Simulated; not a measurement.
# Zr3S2: structure types compared, part 3 of 3

Aim: relax 2 candidate structures of Zr3S2 by the same steps and rank them by energy.

DFT PBE, scalar-relativistic, plane waves, PAW. The steps go on from the part before.

## 7. Full relaxation (candidate B)

Input file input.yaml:

```yaml
crystal:
  lattice:
    - [4.1309350305, 0.0, 0.0]
    - [-2.0654675153, 3.5774946778, 0.0]
    - [0.0, 0.0, 6.40745479]
  atoms:
    - { symbol: Zr, position: [0.0, 0.0, 0.0] }
    - { symbol: Zr, position: [0.3333333333, 0.6666666667, 0.6494432599] }
    - { symbol: Zr, position: [0.6666666667, 0.3333333333, 0.3505567401] }
    - { symbol: S, position: [0.3333333333, 0.6666666667, 0.2176924846] }
    - { symbol: S, position: [0.6666666667, 0.3333333333, 0.7823075154] }
basis:
  ecutwfc: 420
kpoints:
  mp_grid: { grid: [12, 12, 6] }
hamiltonian:
  xc: pbe
scf:
  occupations: { method: gaussian, width: 0.1 }
output:
  forces: true
  stress: true
  eigenvalues: true
  write_density: true
  write_potential: true
  elf: true
  volumetric_format: npy
relax:
  adjacent_minimum: "off"
  f_tol: 0.01
  max_steps: 80
  cell: { stress_tol: 0.05 }
```

Started as:

```bash
$ dft run input.yaml --threads 1 --pin off --max-ram 2560MiB --backend cpu --events-out ev --progress --plain --runs-dir out
```

Output:

```text
Warning: RAYON_NUM_THREADS=1 ignored (pool sized by the plan → 1); use --threads N
Engine: dft, x86_64-unknown-linux-gnu
Pseudopotentials: kind: paw
Pseudopotential: Zr, paw, valence charge 12, recommended cutoff 420 eV (normal), Zr.paw
Pseudopotential: S, paw, valence charge 6, recommended cutoff 420 eV (normal), S.paw
Functional definition: PBE
  parameter kappa = 0.804
  parameter beta = 0.06672455060314922
  exchange = pbe_x(kappa = kappa, mu = beta*pi^2/3)
  correlation = pbe_c(beta = beta)
Crystal: 5 atoms, lattice volume = 94.692 Å³
Basis set: ecut = 420 eV, 1797 PW (Γ), exchange–correlation on 60×60×90 points (8 copies of the dense FFT grid, shifted against one another)
Bands: 29, of which v1, the nominal top of the filled ones, is band 24 counted from 1 (23 counted from 0)
Symmetry: 12 space group operations
Space group: P-3m1 (ITA 164), of the structure as read, at distance tolerance 4.6e-5 Å
k-points: 100 of 864
Non-local potential: Zr, projectors of the file, l = 0: 3, l = 1: 2, l = 2: 2, l = 3: 2
Non-local potential: S, projectors of the file, l = 0: 2, l = 1: 2, l = 2: 2
PAW form: soft (Blöchl's): semilocal exchange-correlation on the pseudo side does not see the compensation charge
PAW one-centre angular grid: Zr, 590 points (default); XC on 64 Gauss nodes
PAW one-centre angular grid: S, 110 points (default); XC on 64 Gauss nodes
Initial density: superposition of atomic densities (neutral atoms: chi_scale 0, normalization atom), corrected by the library's trained network
Initial wavefunctions: pseudopotential atomic-orbital guess
Functional: x = pbe(κ = 0.804, μ = 0.2195149727645171), c = pbe(β = 0.06672455060314922)
SCF iter   1: F=—  HF=-14360.448557 eV  |F-HF|=—  |Δ(HF+E_count)|=         —  Δρ=6.30e-3  dr2=1.34e-1  ethr=1.77e-3  ⟨swp⟩=5.1  Hψ=11831  notcnv=0
preconditioner: auto → Kerker (q_TF=auto, 2.436 Å⁻¹)  [metal: Δε(μ)=0.002 eV  Ē_g=6.892 eV  σ=0.100 eV  W_gap=0.01  n_scr=22 (ndim 8)  ℏωp=18.7 eV  f_vac=0.000  D(μ)=3.83/eV (n_scr^D=34)]
SCF iter   2: F=—  HF=-14360.431098 eV  |F-HF|=—  |Δ(HF+E_count)|=   1.75e-2  Δρ=2.28e-3  dr2=6.65e-3  ethr=2.79e-4  ⟨swp⟩=1.1  Hψ=3710  notcnv=0  defer=2
SCF iter   3: F=—  HF=-14360.430935 eV  |F-HF|=—  |Δ(HF+E_count)|=   1.62e-4  Δρ=1.09e-3  dr2=1.24e-3  ethr=1.39e-5  ⟨swp⟩=1.8  Hψ=3020  notcnv=0  defer=2
SCF iter   4: F=—  HF=-14360.430960 eV  |F-HF|=—  |Δ(HF+E_count)|=   2.51e-5  Δρ=1.79e-4  dr2=4.06e-5  ethr=2.58e-6  ⟨swp⟩=2.2  Hψ=4226  notcnv=0  defer=2
SCF iter   5: F=—  HF=-14360.430966 eV  |F-HF|=—  |Δ(HF+E_count)|=   5.26e-6  Δρ=4.38e-5  dr2=2.93e-6  ethr=8.46e-8  ⟨swp⟩=2.1  Hψ=3442  notcnv=0  defer=2
SCF iter   6: F=—  HF=-14360.430966 eV  |F-HF|=—  |Δ(HF+E_count)|=   4.03e-9  Δρ=1.31e-5  dr2=4.50e-7  ethr=6.10e-9  ⟨swp⟩=2.3  Hψ=4135  notcnv=0  defer=2
SCF iter   7: F=-14360.430966 eV  HF=-14360.430966 eV  |F-HF|=3.34e-8  |Δ(HF+E_count)|=   5.07e-8  Δρ=3.70e-6  dr2=4.36e-8  ethr=2.08e-10  ⟨swp⟩=9.9  Hψ=18775  notcnv=0
the search or the solves at the SCF's close seem to have found levels that the self-consistency loop had missed (the run counts 1). By its estimate they hold under 1e-12 electrons; where the run keeps them, the occupations were computed again with them
SCF 1 converged in 7 iterations: F = -14360.430966 eV  dr2 = 4.36e-8
relax step   1: F+E_penalty+E_count = -14360.43096561 eV  Δ(F+E_penalty+E_count) = +0.000e0 eV  max|allowed force component| = 3.792e-2 eV/Å  Δτ_max = 0.0000 Å  P = +0.212 GPa  Ω = 94.692 Å³  (7 SCF iters, dr2 threshold 1.00e-7 eV, accepted)
Crystal: 5 atoms, lattice volume = 95.210 Å³
Basis set: ecut = 420 eV, 1821 PW (Γ), exchange–correlation on 60×60×90 points (8 copies of the dense FFT grid, shifted against one another)
Initial density: handed on by an earlier stage of this run
Initial wavefunctions: those handed on with the density
iter 1 solved again at ethr=4.88e-6 eV; its pass at ethr=3.10e-3 eV (dr2=2.34e-3 eV) is discarded
SCF iter   1: F=—  HF=-14360.431381 eV  |F-HF|=—  |Δ(HF+E_count)|=         —  Δρ=7.07e-4  dr2=2.25e-3  ethr=4.88e-6  ⟨swp⟩=2.0  Hψ=12757  notcnv=0
preconditioner: auto → Kerker (q_TF=auto, 2.434 Å⁻¹)  [metal: Δε(μ)=0.004 eV  Ē_g=6.847 eV  σ=0.100 eV  W_gap=0.02  n_scr=22 (ndim 8)  ℏωp=18.6 eV  f_vac=0.000  D(μ)=3.91/eV (n_scr^D=34)]
SCF iter   2: F=—  HF=-14360.431186 eV  |F-HF|=—  |Δ(HF+E_count)|=   1.95e-4  Δρ=3.51e-4  dr2=3.91e-4  ethr=4.68e-6  ⟨swp⟩=1.8  Hψ=3052  notcnv=0
SCF iter   3: F=—  HF=-14360.431127 eV  |F-HF|=—  |Δ(HF+E_count)|=   5.91e-5  Δρ=1.48e-4  dr2=9.56e-5  ethr=8.15e-7  ⟨swp⟩=1.7  Hψ=3376  notcnv=0
SCF iter   4: F=—  HF=-14360.431144 eV  |F-HF|=—  |Δ(HF+E_count)|=   1.68e-5  Δρ=4.15e-5  dr2=2.60e-6  ethr=1.99e-7  ⟨swp⟩=2.0  Hψ=3834  notcnv=0
SCF iter   5: F=-14360.431143 eV  HF=-14360.431143 eV  |F-HF|=1.71e-8  |Δ(HF+E_count)|=   3.28e-7  Δρ=7.51e-6  dr2=7.26e-8  ethr=2.72e-10  ⟨swp⟩=7.7  Hψ=20830  notcnv=0
the search or the solves at the SCF's close seem to have found levels that the self-consistency loop had missed (the run counts 1). By its estimate they hold under 1e-12 electrons; where the run keeps them, the occupations were computed again with them
SCF 2 converged in 5 iterations: F = -14360.431143 eV  dr2 = 7.26e-8
relax step   2: F+E_penalty+E_count = -14360.43114333 eV  Δ(F+E_penalty+E_count) = -1.777e-4 eV  max|allowed force component| = 8.431e-3 eV/Å  Δτ_max = 0.0095 Å  P = -0.327 GPa  Ω = 95.210 Å³  energy of the carried Pulay correction = -7.803e-5 eV  (5 SCF iters, dr2 threshold 1.31e-7 eV, accepted)
Crystal: 5 atoms, lattice volume = 94.977 Å³
iter 1 solved again at ethr=3.05e-7 eV; its pass at ethr=3.10e-3 eV (dr2=1.47e-4 eV) is discarded
SCF iter   1: F=—  HF=-14360.431420 eV  |F-HF|=—  |Δ(HF+E_count)|=         —  Δρ=2.04e-4  dr2=1.44e-4  ethr=3.05e-7  ⟨swp⟩=2.0  Hψ=14265  notcnv=0
preconditioner: auto → Kerker (q_TF=auto, 2.435 Å⁻¹)  [metal: Δε(μ)=0.010 eV  Ē_g=6.854 eV  σ=0.100 eV  W_gap=0.06  n_scr=22 (ndim 8)  ℏωp=18.7 eV  f_vac=0.000  D(μ)=3.92/eV (n_scr^D=34)]
SCF iter   2: F=—  HF=-14360.431433 eV  |F-HF|=—  |Δ(HF+E_count)|=   1.26e-5  Δρ=1.05e-4  dr2=2.22e-5  ethr=2.99e-7  ⟨swp⟩=1.9  Hψ=3108  notcnv=0
SCF iter   3: F=—  HF=-14360.431429 eV  |F-HF|=—  |Δ(HF+E_count)|=   3.99e-6  Δρ=4.46e-5  dr2=6.24e-6  ethr=4.63e-8  ⟨swp⟩=2.0  Hψ=3639  notcnv=0
SCF iter   4: F=-14360.431428 eV  HF=-14360.431428 eV  |F-HF|=2.86e-8  |Δ(HF+E_count)|=   1.02e-6  Δρ=1.13e-5  dr2=1.33e-7  ethr=6.16e-10  ⟨swp⟩=7.1  Hψ=20070  notcnv=0
SCF 3 converged in 4 iterations: F = -14360.431428 eV  dr2 = 1.33e-7
relax step   3: F+E_penalty+E_count = -14360.43142792 eV  Δ(F+E_penalty+E_count) = -2.846e-4 eV  max|allowed force component| = 1.075e-2 eV/Å  Δτ_max = 0.0021 Å  P = -0.064 GPa  Ω = 94.977 Å³  energy of the carried Pulay correction = -4.302e-5 eV  (4 SCF iters, dr2 threshold 2.96e-7 eV, accepted)
Crystal: 5 atoms, lattice volume = 94.944 Å³
iter 1 solved again at ethr=1.27e-7 eV; its pass at ethr=3.10e-3 eV (dr2=6.10e-5 eV) is discarded
SCF iter   1: F=—  HF=-14360.431430 eV  |F-HF|=—  |Δ(HF+E_count)|=         —  Δρ=1.23e-4  dr2=6.10e-5  ethr=1.27e-7  ⟨swp⟩=1.9  Hψ=12128  notcnv=0
preconditioner: auto → Kerker (q_TF=auto, 2.435 Å⁻¹)  [metal: Δε(μ)=0.010 eV  Ē_g=6.856 eV  σ=0.100 eV  W_gap=0.06  n_scr=22 (ndim 8)  ℏωp=18.7 eV  f_vac=0.000  D(μ)=3.91/eV (n_scr^D=34)]
SCF iter   2: F=—  HF=-14360.431454 eV  |F-HF|=—  |Δ(HF+E_count)|=   2.39e-5  Δρ=4.95e-5  dr2=5.26e-6  ethr=1.27e-7  ⟨swp⟩=2.0  Hψ=3229  notcnv=0
SCF iter   3: F=—  HF=-14360.431453 eV  |F-HF|=—  |Δ(HF+E_count)|=   4.18e-7  Δρ=2.28e-5  dr2=1.22e-6  ethr=1.10e-8  ⟨swp⟩=1.2  Hψ=2917  notcnv=0
SCF iter   4: F=—  HF=-14360.431453 eV  |F-HF|=—  |Δ(HF+E_count)|=   2.32e-7  Δρ=4.05e-6  dr2=1.47e-8  ethr=2.55e-9  ⟨swp⟩=2.0  Hψ=3892  notcnv=0
SCF iter   5: F=-14360.431453 eV  HF=-14360.431453 eV  |F-HF|=9.09e-11  |Δ(HF+E_count)|=  6.48e-10  Δρ=8.40e-7  dr2=8.38e-10  ethr=2.35e-11  ⟨swp⟩=7.0  Hψ=16085  notcnv=0
SCF 4 converged in 5 iterations: F = -14360.431453 eV  dr2 = 8.38e-10
relax step   4: F+E_penalty+E_count = -14360.43145296 eV  Δ(F+E_penalty+E_count) = -2.504e-5 eV  max|allowed force component| = 6.068e-3 eV/Å  Δτ_max = 0.0009 Å  P = -0.013 GPa  Ω = 94.944 Å³  energy of the carried Pulay correction = -3.804e-5 eV  (5 SCF iters, dr2 threshold 1.13e-8 eV, accepted)
Initial wavefunctions: pseudopotential atomic-orbital guess (no wavefunctions were taken with the density)
iter 1 solved again at ethr=2.38e-8 eV; its pass at ethr=3.10e-3 eV (dr2=1.14e-5 eV) is discarded
SCF iter   1: F=—  HF=-14360.431462 eV  |F-HF|=—  |Δ(HF+E_count)|=         —  Δρ=3.36e-6  dr2=2.45e-9  ethr=2.38e-8  ⟨swp⟩=3.5  Hψ=21098  notcnv=0
preconditioner: auto → Kerker (q_TF=auto, 2.435 Å⁻¹)  [metal: Δε(μ)=0.010 eV  Ē_g=6.856 eV  σ=0.100 eV  W_gap=0.06  n_scr=22 (ndim 8)  ℏωp=18.7 eV  f_vac=0.000  D(μ)=3.92/eV (n_scr^D=34)]
SCF iter   2: F=—  HF=-14360.431492 eV  |F-HF|=—  |Δ(HF+E_count)|=   3.05e-5  Δρ=1.67e-6  dr2=9.94e-10  ethr=5.10e-12  ⟨swp⟩=3.0  Hψ=6095  notcnv=0
SCF iter   3: F=—  HF=-14360.431492 eV  |F-HF|=—  |Δ(HF+E_count)|=   1.13e-9  Δρ=8.20e-7  dr2=2.86e-10  ethr=2.07e-12  ⟨swp⟩=2.1  Hψ=4100  notcnv=0
SCF iter   4: F=-14360.431492 eV  HF=-14360.431492 eV  |F-HF|=5.46e-12  |Δ(HF+E_count)|=  3.17e-10  Δρ=1.58e-7  dr2=2.62e-11  ethr=1.00e-12  ⟨swp⟩=5.0  Hψ=14897  notcnv=0
SCF 5 converged in 4 iterations: F = -14360.431492 eV  dr2 = 2.62e-11
relax step   5: F+E_penalty+E_count = -14360.43149242 eV  Δ(F+E_penalty+E_count) = -3.946e-5 eV  max|allowed force component| = 6.074e-3 eV/Å  Δτ_max = 0.0000 Å  P = -0.013 GPa  Ω = 94.944 Å³  stress off target by 1.79e-2 GPa  SCF on the basis re-selected at this cell (its energy is not comparable with the rows above)  (4 SCF iters)
basis re-selected at this cell: Δ(F+E_penalty+E_count) = -3.946e-5 eV, ΔP = +0.000 GPa vs the last step (what re-selecting the basis moved, of the pressure what is left beyond the Pulay correction that the steps carried, after the strain that the cell walked since its last selection, with what the two solves' SCF thresholds leave and, on support functions, any second-order correction that the steps lacked; it is no measure of the basis error at this ecutwfc). This SCF's stress stands 1.79e-2 GPa from its target on what of the cell is left free (relax.cell.stress_tol is 5.00e-2 GPa) and its largest allowed force component is 6.07e-3 eV/Å (relax.f_tol is 1.00e-2 eV/Å): within both
SCF converged after 4 iterations
Free energy (F): -14360.431492 eV
Harris-Foulkes:  -14360.431492 eV  (|F-HF|=5.46e-12)
Internal energy: -14360.411915 eV  (E = F + TS)
E sigma→0 (E₀):  -14360.421704 eV
Entropy (-TS):   -0.019578 eV (-3.916 meV/atom)
Fermi energy:    14.486934 eV
--- Per-component energies (eV) ---
  E_band       = -233.407963
  E_kinetic    = 1226.804131
  E_local      = -2093.684930  (includes V_loc(G=0)·N_el)
  E_nonlocal   = 297.450346
  E_hartree    = 671.502980
  E_xc         = -684.208210
  E_vxc        = -754.875062  (∫ρ·V_xc dr)
  E_paw        = -10063.777092  (= ΣΔE_a)
  E_vpaw       = -252.108377  (= ΣTr[D̂ρ^β])
  E_aug_tail   = 0.000079  (compensation charges beyond the density's cutoff)
  E_ewald      = -3714.499219
  E_smearing   = -0.019578  (= −TS)
  E_closure    = 0.000000  (closes the sum)
  Σ components = -14360.431492   (vs F -14360.431492, Δ=0.00e0)
--- Forces (eV/Å), atoms counted from 1 ---
  atom   1  Zr     0.00000000    -0.00000000     0.00000000
  atom   2  Zr    -0.00000000     0.00000000     0.00607363
  atom   3  Zr     0.00000000    -0.00000000    -0.00607363
  atom   4  S     -0.00000000     0.00000000     0.00571858
  atom   5  S      0.00000000    -0.00000000    -0.00571858
  max |Σ_I F_I| component: 1.85e-17 eV/Å
--- Stress (GPa, compression-positive) ---
       -0.010104       0.000000      -0.000000
        0.000000      -0.010104       0.000000
       -0.000000       0.000000      -0.017894
  P = ⅓ Tr σ = -0.0127 GPa (-0.127 kbar)
--- Band table (eV; the first three rows and the last of 100) ---
  k-point 0: bands = ["-35.3210", "-34.5422", "-34.4189", "-13.4570", "-13.3774", "-13.3774", "-12.8109", "-12.7767", "-12.7767", "-12.5005", "-12.5005", "-12.4177", "-0.9774", "-0.1005", "7.4986", "8.2588", "8.2588", "8.8077", "8.8077", "9.4812", "12.1582", "12.1582", "13.6502", "14.5024", "15.2726", "15.5111", "15.5111", "16.0673", "16.0673"]
  k-point 1: bands = ["-35.3209", "-34.5427", "-34.4185", "-13.4591", "-13.3780", "-13.3780", "-12.7966", "-12.7740", "-12.7740", "-12.5027", "-12.5027", "-12.4313", "-0.9240", "-0.1439", "7.4133", "8.1513", "8.1513", "8.9444", "8.9444", "9.4231", "12.2875", "12.2875", "13.8238", "14.5151", "14.9463", "14.9463", "15.4477", "15.4477", "15.8214"]
  k-point 2: bands = ["-35.3208", "-34.5438", "-34.4175", "-13.4633", "-13.3791", "-13.3791", "-12.7686", "-12.7686", "-12.7645", "-12.5071", "-12.5071", "-12.4622", "-0.7900", "-0.2581", "7.2572", "8.0072", "8.0072", "9.1488", "9.1488", "9.3048", "12.6578", "12.6578", "14.0326", "14.1440", "14.1440", "14.8607", "14.8607", "15.0312", "15.9265"]
  k-point 99: bands = ["-35.3146", "-34.4765", "-34.4765", "-13.4878", "-13.4878", "-13.4530", "-12.8803", "-12.8803", "-12.8310", "-12.4999", "-12.4228", "-12.4228", "-0.1274", "-0.1274", "7.9816", "7.9863", "7.9863", "9.1405", "9.1405", "9.3511", "12.4279", "13.4344", "13.4344", "13.6087", "13.9916", "15.8789", "15.9576", "15.9576", "16.4181"]
--- Relaxed structure (4 steps of the walk, 4 accepted, 1 SCFs on fresh bases) ---
  F+E_penalty+E_count = -14360.43149242 eV   max|allowed force component| = 6.074e-3 eV/Å   (the final SCF, on the basis selected at the relaxed cell)
  cell:  # Å, volume = 94.9439 Å³
    - [4.132870718418066, 2.8880920057248694e-11, -3.349031130882765e-19]
    - [-2.066435359234045, 3.579171032692448, -3.349031130842894e-19]
    - [-5.194650945300698e-19, -8.997399364920266e-19, 6.418489139368022]
  atoms:
    - { symbol: Zr, position: [1.1750194750779281e-35, -1.682331245267496e-34, -3.3841898476679813e-21] }
    - { symbol: Zr, position: [0.33333333333333337, 0.6666666666666666, 0.6494608317248926] }
    - { symbol: Zr, position: [0.6666666666666667, 0.33333333333333326, 0.35053916827510734] }
    - { symbol: S, position: [0.33333333333333337, 0.6666666666666666, 0.21899327229626625] }
    - { symbol: S, position: [0.6666666666666667, 0.33333333333333326, 0.7810067277037339] }
```

Run time: 38 s. Hardware: 1 thread of Intel Xeon 6975P-C (Granite Rapids), shared host; peak memory 0.55 GiB.

Relaxation path:

| step | E - E(step 1) (eV/cell) | largest force component (eV/Å) | pressure (GPa) | volume (Å³) |
| --- | --- | --- | --- | --- |
| 1 | 0.0000 | 0.0379 | 0.21 | 94.69 |
| 2 | -0.0002 | 0.0084 | -0.33 | 95.21 |
| 3 | -0.0005 | 0.0108 | -0.06 | 94.98 |
| 4 | -0.0005 | 0.0061 | -0.01 | 94.94 |
| 5 | -0.0005 | 0.0061 | -0.01 | 94.94 |

Step 1 is the start. Step 5 repeats the geometry before it on a plane-wave basis chosen anew for that cell, so its energy need not be comparable with the rows above.

|  | before | after | change |
| --- | --- | --- | --- |
| a (Å) | 4.131 | 4.133 | 0.0 % |
| b (Å) | 4.131 | 4.133 | 0.0 % |
| c (Å) | 6.407 | 6.418 | +0.2 % |
| volume (Å³/atom) | 18.94 | 18.99 | +0.3 % |
| shortest distance (Å) | 2.532 | 2.531 | -0.1 % |
| space group (0.01 Å) | P-3m1 | P-3m1 | same |

Forces and stress were held to the start's 12 operations: a distortion of lower symmetry was not tested.

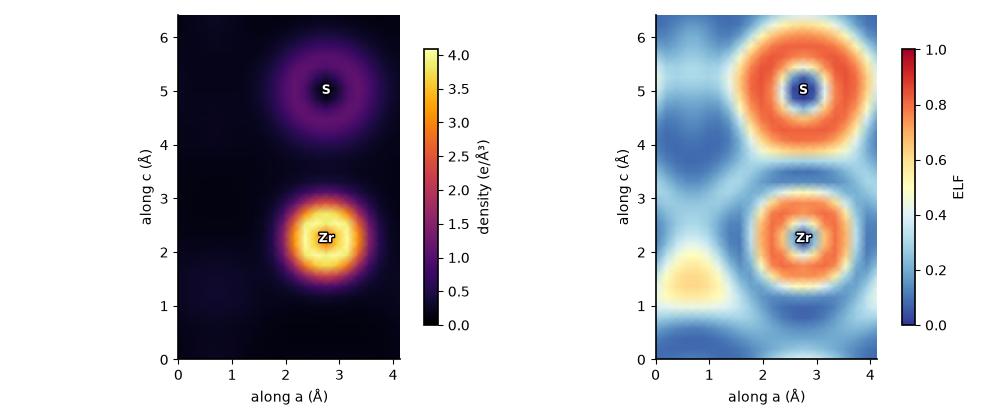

Density (left) and ELF (right) in a lattice plane of the grid's cell (edges 4.13 and 6.42 Å, at 0.333 of the third edge), which holds Zr and S. Only atoms in the plane are labelled. Both are smooth fields of the valence electrons: close to the nuclei they are not physical.

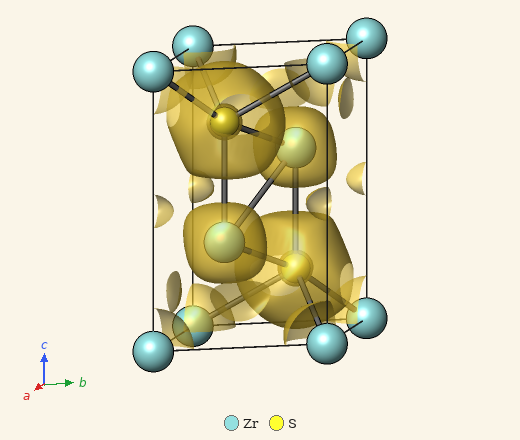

Surface of ELF = 0.42, drawn in one cell.

The highest ELF values outside the cores: 0.85 in the shell around S, 0.8 Å from S; 0.48 between the atoms, 2.5 Å from Zr.

## 8. Changing settings: ecutwfc 40.4 Ry

input.yaml: that of step 7 with these lines changed.

```diff
@@ -12,3 +12,3 @@
 basis:
-  ecutwfc: 420
+  ecutwfc: "40.4 Ry"
 kpoints:
@@ -21,8 +21,4 @@
   forces: true
+  eigenvalues: true
   stress: true
-  eigenvalues: true
-  write_density: true
-  write_potential: true
-  elf: true
-  volumetric_format: npy
 relax:
```

Started as:

```bash
$ dft run input.yaml --threads 1 --pin off --max-ram 2560MiB --backend cpu --events-out ev --progress --plain --runs-dir out
```

Output, cut to the lines that bear on the results:

```text
Warning: RAYON_NUM_THREADS=1 ignored (pool sized by the plan → 1); use --threads N
[...]
Pseudopotentials: kind: paw
Pseudopotential: Zr, paw, valence charge 12, recommended cutoff 420 eV (normal), Zr.paw
Pseudopotential: S, paw, valence charge 6, recommended cutoff 420 eV (normal), S.paw
Functional definition: PBE
[...]
Crystal: 5 atoms, lattice volume = 94.692 Å³
[...]
    - [-5.093651429300281e-19, -8.822463071665802e-19, 6.418221056311543]
  atoms:
    - { symbol: Zr, position: [5.975802957659899e-35, -9.82481447240486e-35, 6.768379695336198e-21] }
    - { symbol: Zr, position: [0.33333333333333326, 0.6666666666666666, 0.6494748667697638] }
    - { symbol: Zr, position: [0.6666666666666666, 0.33333333333333326, 0.3505251332302357] }
    - { symbol: S, position: [0.33333333333333326, 0.6666666666666666, 0.21900455898814714] }
    - { symbol: S, position: [0.6666666666666666, 0.33333333333333326, 0.7809954410118527] }
```

It took 52 s on 1 thread of Intel Xeon 6975P-C (Granite Rapids), shared host; peak memory 0.64 GiB.

| run | ending | energy change | pressure (GPa) | gap (eV) | force (eV/Å) | cycles | time |
| --- | --- | --- | --- | --- | --- | --- | --- |
| step 7 | converged | 0 | 0.0 | 0.00 | 0.01 | - | 38 s |
| variant | converged | -0.4 meV/atom | 0.0 | 0.00 | 0.01 | - | 52 s |

Changing the cutoff hardly moves the energy: -0.4 meV/atom.

## 9. Results

The summary covers parts 1 to 3.

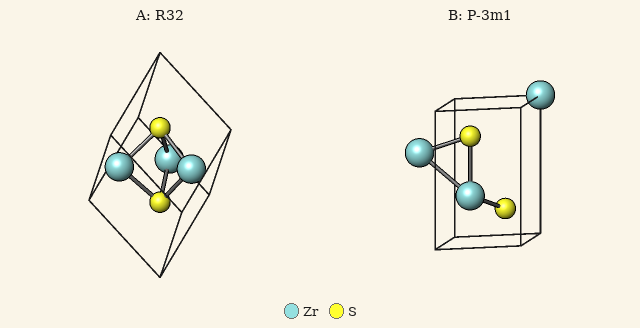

The relaxed structures, one cell each, at one scale.

Formation energies count from the elements, computed with the same settings in runs not shown here.

```
candidate                                                           start  space group at the end  atoms  volume (Å³/atom)  energy above the lowest (meV/atom)  gap on the mesh (eV)  formation energy (eV/atom)
        A  structure listed in a database for this formula (R32, No. 155)                     R32      5             20.21                                 0.0                  0.00                      -1.094
        B                   anti-A-type sesquioxide type (P-3m1, No. 164)                   P-3m1      5             18.99                               134.3                  0.00                      -0.959
```

In words: The lowest is A, in R32; B follows 134 meV/atom higher. The ranking holds among these candidates alone. With -1.09 eV/atom the lowest lies under the elements, which doesn't yet make it stable against other compounds of them.
